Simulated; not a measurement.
# H₂Br (doublet): correlated methods under varied settings at distance H1–H2 along a hydrogen transfer = 0.971 Å

What do other methods and options give for H₂Br (doublet) at this geometry, and how long do they take?

Method: the settings change from run to run; program: unnamed code, Gaussian basis.

4 further runs of the same task are left out: 1 for a mislabelled method, 2 that didn't finish, 1 set aside as unsound or not needed.

### Step 1. What is computed

The geometry derives from fragments relaxed apart (PBE0/def2-TZVP) and kept rigid, so it is no stationary point. A hydrogen atom is moved between rigid fragments. No spin-orbit coupling is included. The filled d shell of Br may be among the frozen orbitals whatever the setting's name suggests; the logs give the count.

3 atoms, charge 0, spin multiplicity 2.

Atoms are counted from 1 here; the program's logs count them from 0.

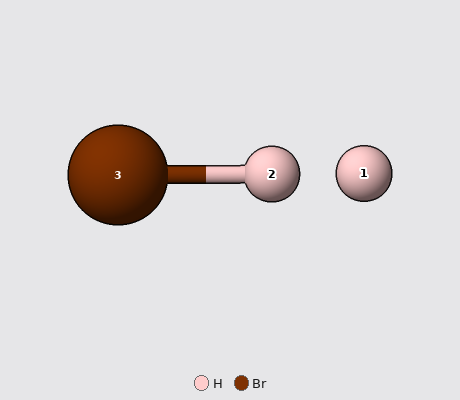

The structure; hydrogen pink, bromine brown; atoms are numbered from 1 in the order of the file.

### Step 2. CCSD on ROHF/def2-mTZVP

in.yaml

```yaml
crystal:
  periodic: [false, false, false]
  atoms:
    - {symbol: H, position_ang: [0.000000, 0.000000, -1.187333]}
    - {symbol: H, position_ang: [0.000000, 0.000000, -0.216333]}
    - {symbol: Br, position_ang: [0.000000, 0.000000, 1.403667]}
basis:
  gaussian: {orbitals: def2-mTZVP}
magnetization: {spin_polarized: false, initial_magnetization: 1}
correlation: {method: ccsd, electrons: valence}
accuracy: high
```

Launch:

```bash
dft run in.yaml --threads 1 --pin off --events-out ev --progress --plain --max-ram 2393MiB
```

The program printed (excerpt; [...] marks lines left out):

```text
Functional definition: HF
  name "HF"
  cite "Fock, Z. Phys. 61, 126 (1930) doi:10.1007/BF01340294"
  parent pbe
[...]
634 factors; integrals over basis functions are off by at most 4.0e-9 eV
[...]
mean field -70027.66777644 eV, -2573.4693243262 hartree, gradient 2.4e-8 eV, S^2 0.750000; 3 other end points of the search recorded, 0 dependent functions left out
determinant -70027.66777644 eV, -2573.4693243262 hartree, with singles and doubles -70034.56531447 eV, -2573.7228041735 hartree
determinant -70026.36716080 eV, -2573.4215275831 hartree, with singles and doubles -70032.94074352 eV, -2573.6631022923 hartree
9 core orbitals not correlated: weight in the atoms' cores, before any rotation towards them, 1.000 or more for the frozen orbitals, at most 0.000 for the correlated occupied ones
reference -70027.66777644 eV, -2573.4693243262 hartree; 10, 9 occupied and 23, 24 virtual orbitals, 634 factors
second order -6.41988384 eV of doubles, -0.15409874 eV of singles
cycle   1  -6.89771043 eV  change   -1.7e-4 eV  update   3.1e-4
[...]
cycle  14  -6.89779523 eV  change   -1.3e-9 eV  update   1.1e-9
Total energy: -70034.56557168 eV, -2573.7228136256 hartree
```

Run time: 4 s. Hardware: 1 thread of Arm Neoverse N1, shared host.

From the report: correlation -6.8978 eV; T1 0.016; largest double amplitude 0.07.

### Step 3. CCSD on ROHF/6-31G

Changes to in.yaml since step 2:

```diff
@@ -7,5 +7,5 @@
 basis:
-  gaussian: {orbitals: def2-mTZVP}
+  gaussian: {orbitals: 6-31G, fitting: {mean_field: def2-universal-jkfit}}
 magnetization: {spin_polarized: false, initial_magnetization: 1}
-correlation: {method: ccsd, electrons: valence}
-accuracy: high
+correlation: {method: ccsd, electrons: all}
+output: {forces: true}
```

The command is unchanged.

The program printed (excerpt; [...] marks lines left out):

```text
Functional definition: HF
  name "HF"
  cite "Fock, Z. Phys. 61, 126 (1930) doi:10.1007/BF01340294"
  parent pbe
[...]
302 factors; integrals over basis functions are off by at most 7.2e-2 eV
[...]
mean field -70017.86377283 eV, -2573.1090338388 hartree, gradient 4.7e-7 eV, S^2 0.750000; 3 other end points of the search recorded, 0 dependent functions left out
determinant -70017.86377283 eV, -2573.1090338388 hartree, with singles and doubles -70024.47745324 eV, -2573.3520821109 hartree
determinant -70016.57130766 eV, -2573.0615366198 hartree, with singles and doubles -70022.83790551 eV, -2573.2918298434 hartree
reference -70017.86377283 eV, -2573.1090338388 hartree; 19, 18 occupied and 14, 15 virtual orbitals, 302 factors
second order -6.49283343 eV of doubles, -0.13908327 eV of singles
cycle   1  -6.61299828 eV  change    6.8e-4 eV  update   1.7e-4
[...]
cycle   7  -6.61309025 eV  change    1.2e-6 eV  update   4.2e-7
[...]
Total energy: -70024.47686308 eV, -2573.3520604230 hartree
Atom 0 at     0.000000     0.000000    -1.187333 Å, force    -0.000000    -0.000000     1.121305 eV/Å
Atom 1 at     0.000000     0.000000    -0.216333 Å, force     0.000000     0.000000    -2.512222 eV/Å
Atom 2 at     0.000000     0.000000     1.403667 Å, force     0.000000    -0.000000     1.390917 eV/Å
Dipole moment:     0.000000     0.000000    -0.258610 e Å
```

It took 6.5 s on 1 thread of Arm Neoverse N1, shared host.

From the report: correlation -6.6131 eV; T1 0.011; largest double amplitude 0.10.

### Step 4. CCSDTQ/STO-3G

in.yaml

```yaml
crystal:
  periodic: [false, false, false]
  atoms:
    - {symbol: H, position_ang: [0.000000, 0.000000, -1.187333]}
    - {symbol: H, position_ang: [0.000000, 0.000000, -0.216333]}
    - {symbol: Br, position_ang: [0.000000, 0.000000, 1.403667]}
basis:
  gaussian: {orbitals: STO-3G, point_charges: [{charge: -1.00, position_ang: [4.368, 0.177, 0.120]}]}
magnetization: {spin_polarized: false, initial_magnetization: 1}
hamiltonian: {xc: {name: PBE}}
correlation: {method: ccsdtq, electrons: outside_noble_gas}
```

Same command.

The program printed (excerpt; [...] marks lines left out):

```text
Functional definition: PBE
  name "PBE"
  cite "Perdew, Burke & Ernzerhof, Phys. Rev. Lett. 77, 3865 (1996) doi:10.1103/PhysRevLett.77.3865"
  parent pbe
[...]
218 factors; integrals over basis functions are off by at most 4.2e-8 eV
[...]
mean field -69297.39519518 eV, -2546.6323019612 hartree, gradient 9.4e-7 eV, S^2 0.750000; 7 other end points of the search recorded, 0 dependent functions left out
[...]
14 core orbitals not correlated: weight in the atoms' cores, before any rotation towards them, 0.999 or more for the frozen orbitals, at most 0.000 for the correlated occupied ones
reference -69271.57347425 eV, -2545.6833712197 hartree; 5, 4 occupied and 1, 2 virtual orbitals, 218 factors
second order -0.49131526 eV of doubles, -0.15999751 eV of singles
cycle   1  -0.87975449 eV  change   -2.2e-1 eV  update   4.5e-2
[...]
cycle  12  -1.02184717 eV  change   -7.7e-8 eV  update   4.9e-7
Total energy: -69272.59532142 eV, -2545.7209234105 hartree
```

Run time: 2.8 s. Hardware: 1 thread of Arm Neoverse N1, shared host.

From the report: correlation -1.0218 eV; T1 0.024; largest double amplitude 0.12. The orbitals are Kohn-Sham ones, so correlation energy and T1 don't compare with those on Hartree-Fock orbitals.

### Step 5. NEVPT2(7,7)/6-31G*

in.yaml

```yaml
crystal:
  periodic: [false, false, false]
  atoms:
    - {symbol: H, position_ang: [0.000000, 0.000000, -1.187333]}
    - {symbol: H, position_ang: [0.000000, 0.000000, -0.216333]}
    - {symbol: Br, position_ang: [0.000000, 0.000000, 1.403667]}
basis:
  gaussian: {orbitals: "6-31G*"}
magnetization: {spin_polarized: false, initial_magnetization: 1}
hamiltonian: {pseudopotentials: {relativity: none}}
correlation: {method: sc_nevpt2, electrons: outside_noble_gas, active_space: {window: {electrons: 7, orbitals: 7}, states: [{multiplicity: 2, weights: [0.5, 1]}]}}
accuracy: high
```

The command is unchanged.

The program printed (excerpt; [...] marks lines left out):

```text
Functional definition: HF
  name "HF"
  cite "Fock, Z. Phys. 61, 126 (1930) doi:10.1007/BF01340294"
  parent pbe
[...]
602 factors; integrals over basis functions are off by at most 3.3e-9 eV
[...]
mean field -70019.22115911 eV, -2573.1589168646 hartree, gradient 2.2e-8 eV, S^2 0.750000; 3 other end points of the search recorded, 0 dependent functions left out
reference -70019.22115911 eV, -2573.1589168646 hartree; 19, 18 occupied and 20, 21 virtual orbitals, 602 factors
state -70020.70740583 eV, -2573.2135354240 hartree
state -70019.20411477 eV, -2573.1582904965 hartree
state -70020.70740583 eV, -2573.2135354240 hartree; corrected -70022.98242648 eV, -2573.2971408908 hartree
state -70019.20411477 eV, -2573.1582904965 hartree; corrected -70021.34689639 eV, -2573.2370362686 hartree
state -70020.43028394 eV, -2573.2033513825 hartree
state -70019.11463320 eV, -2573.1550021095 hartree
state -70020.43028394 eV, -2573.2033513825 hartree; corrected -70022.91029182 eV, -2573.2944899911 hartree
state -70019.11463320 eV, -2573.1550021095 hartree; corrected -70021.29862259 eV, -2573.2352622391 hartree
state -70020.70740583 eV, -2573.2135354240 hartree; corrected -70022.98242648 eV, -2573.2971408908 hartree
state -70019.20411477 eV, -2573.1582904965 hartree; corrected -70021.34689639 eV, -2573.2370362686 hartree
[...]
Total energy: -70021.89207308 eV, -2573.2570711427 hartree
```

Wall time 17 s (1 thread of Arm Neoverse N1, shared host).

From the report: 625 determinants; active occupations (of the averaged states) 1.99, 1.97, 1.64, 1.33, 0.05, 0.01, 0.01.

### Step 6. CCSD(T)/cc-pVDZ

in.yaml

```yaml
crystal:
  periodic: [false, false, false]
  atoms:
    - {symbol: H, position_ang: [0.000000, 0.000000, -1.187333]}
    - {symbol: H, position_ang: [0.000000, 0.000000, -0.216333]}
    - {symbol: Br, position_ang: [0.000000, 0.000000, 1.403667]}
basis:
  gaussian: {orbitals: cc-pVDZ}
magnetization: {spin_polarized: false, initial_magnetization: 1}
hamiltonian: {xc: {name: PBE}}
correlation: {method: ccsd_t, electrons: outside_noble_gas}
output: {forces: true}
```

Launched as before.

The program printed (excerpt; [...] marks lines left out):

```text
Functional definition: PBE
  name "PBE"
  cite "Perdew, Burke & Ernzerhof, Phys. Rev. Lett. 77, 3865 (1996) doi:10.1103/PhysRevLett.77.3865"
  parent pbe
[...]
405 factors; integrals over basis functions are off by at most 1.4e-3 eV
[...]
mean field -70065.16140035 eV, -2574.8471895905 hartree, gradient 4.1e-6 eV, S^2 0.750000; 7 other end points of the search recorded, 0 dependent functions left out
[...]
14 core orbitals not correlated: weight in the atoms' cores, before any rotation towards them, 1.000 or more for the frozen orbitals, at most 0.000 for the correlated occupied ones
reference -70026.78468095 eV, -2573.4368711655 hartree; 5, 4 occupied and 18, 19 virtual orbitals, 405 factors
second order -3.84005177 eV of doubles, -0.24043524 eV of singles
cycle   1  -4.42003513 eV  change   -3.4e-1 eV  update   3.9e-2
[...]
cycle  12  -4.54276663 eV  change    3.6e-8 eV  update   1.9e-7
perturbative correction -0.07000784 eV, -0.0025727408 hartree
[...]
Total energy: -70031.39745543 eV, -2573.6063875009 hartree
Atom 0 at     0.000000     0.000000    -1.187333 Å, force     0.000000     0.000000     0.939301 eV/Å
Atom 1 at     0.000000     0.000000    -0.216333 Å, force    -0.000000     0.000000    -1.493727 eV/Å
Atom 2 at     0.000000     0.000000     1.403667 Å, force     0.000000    -0.000000     0.554427 eV/Å
Dipole moment:    -0.000000    -0.000000    -0.227409 e Å
```

Wall time 6.5 s (1 thread of Arm Neoverse N1, shared host).

From the report: correlation -4.6128 eV; T1 0.023; largest double amplitude 0.08. The orbitals are Kohn-Sham ones, so correlation energy and T1 don't compare with those on Hartree-Fock orbitals.

### Step 7. HF/cc-pVDZ

in.yaml

```yaml
crystal:
  periodic: [false, false, false]
  atoms:
    - {symbol: H, position_ang: [0.000000, 0.000000, -1.187333]}
    - {symbol: H, position_ang: [0.000000, 0.000000, -0.216333]}
    - {symbol: Br, position_ang: [0.000000, 0.000000, 1.403667]}
basis:
  gaussian: {orbitals: cc-pVDZ}
magnetization: {spin_polarized: true, initial_magnetization: 1}
hamiltonian: {xc: hf}
output: {forces: true, orbitals: {seedname: orbitals}}
```

Same command.

The program printed (excerpt; [...] marks lines left out):

```text
Functional definition: HF
  name "HF"
  cite "Fock, Z. Phys. 61, 126 (1930) doi:10.1007/BF01340294"
  parent pbe
[...]
405 factors; integrals over basis functions are off by at most 1.4e-3 eV
[...]
mean field -70027.35696145 eV, -2573.4579020861 hartree, gradient 1.3e-5 eV, S^2 0.797297; 0 other end points of the search recorded, 0 dependent functions left out
[...]
reference -70027.35696145 eV, -2573.4579020861 hartree; 19, 18 occupied and 18, 19 virtual orbitals, 405 factors
Total energy: -70027.35696145 eV, -2573.4579020861 hartree
Atom 0 at     0.000000     0.000000    -1.187333 Å, force     0.000000    -0.000000     0.825271 eV/Å
Atom 1 at     0.000000     0.000000    -0.216333 Å, force    -0.000000     0.000000    -1.434323 eV/Å
Atom 2 at     0.000000     0.000000     1.403667 Å, force     0.000000    -0.000000     0.609052 eV/Å
Dipole moment:    -0.000000    -0.000000    -0.258663 e Å
```

It took 0.81 s on 1 thread of Arm Neoverse N1, shared host.

From the report: ⟨S²⟩ of the determinant 0.797 (pure doublet: 0.75).

### Step 8. CISD/cc-pVTZ

in.yaml

```yaml
crystal:
  periodic: [false, false, false]
  atoms:
    - {symbol: H, position_ang: [0.000000, 0.000000, -1.187333]}
    - {symbol: H, position_ang: [0.000000, 0.000000, -0.216333]}
    - {symbol: Br, position_ang: [0.000000, 0.000000, 1.403667]}
basis:
  gaussian: {orbitals: cc-pVTZ}
magnetization: {spin_polarized: false, initial_magnetization: 1}
correlation: {active_space: {ras: {orbitals: [9, 1, 52], electrons: 19, max_holes: 2, max_particles: 2}, fixed_orbitals: true}}
```

Same command.

The program printed:

```text
Functional definition: HF
  name "HF"
  cite "Fock, Z. Phys. 61, 126 (1930) doi:10.1007/BF01340294"
  parent pbe
  exchange = exact_x
  correlation = 0
428 factors; integrals over basis functions are off by at most 1.3e-3 eV
mean field evaluation 1: about -70028.7520 eV, gradient 8.1e0 eV
mean field evaluation 2: about -70028.7651 eV, gradient 8.2e0 eV
mean field evaluation 4: about -70029.1673 eV, gradient 1.1e0 eV
mean field evaluation 8: about -70029.1739 eV, gradient 6.8e-3 eV
mean field evaluation 16: about -70027.8269 eV, gradient 1.4e0 eV
mean field evaluation 32: about -70027.8282 eV, gradient 1.4e0 eV
mean field -70029.17389228 eV, -2573.5246730624 hartree, gradient 2.0e-6 eV, S^2 0.750000; 3 other end points of the search recorded, 0 dependent functions left out
reference -70029.17389228 eV, -2573.5246730624 hartree; 19, 18 occupied and 52, 53 virtual orbitals, 428 factors
state -70036.20355294 eV, -2573.7830083266 hartree
Total energy: -70036.20355294 eV, -2573.7830083266 hartree
```

Run time: 46 s. Hardware: 1 thread of Arm Neoverse N1, shared host.

From the report: 143,720 determinants.

### Step 9. The runs in one table

| level | correlated | functions | energy (eV) | time |
| --- | --- | --- | --- | --- |
| CCSD on ROHF/def2-mTZVP | valence | 42 | -70034.5656 | 4 s |
| CCSD on ROHF/6-31G | all | 33 | -70024.4769 | 6.5 s |
| CCSDTQ/STO-3G (beside a point charge, on PBE orbitals) | outside noble gas | 20 | -69272.5953 | 2.8 s |
| NEVPT2(7,7)/6-31G* (mean of several states) | outside noble gas | 39 | -70021.8921 | 17 s |
| CCSD(T)/cc-pVDZ (on PBE orbitals) | outside noble gas | 37 | -70031.3975 | 6.5 s |
| HF/cc-pVDZ |  | 37 | -70027.3570 | 0.81 s |
| CISD/cc-pVTZ | valence | 71 | -70036.2036 | 46 s |

### Step 10. What came out

| quantity | value |
| --- | --- |
| runs | 7 |
| quickest | HF/cc-pVDZ, 0.81 s |
| slowest | CISD/cc-pVTZ, 46 s |

In words: Total energies in different bases, with other cores or another treatment of relativity can't be set against each other. CISD/cc-pVTZ took 56 times as long as HF/cc-pVDZ; the jobs differ in more than the method.
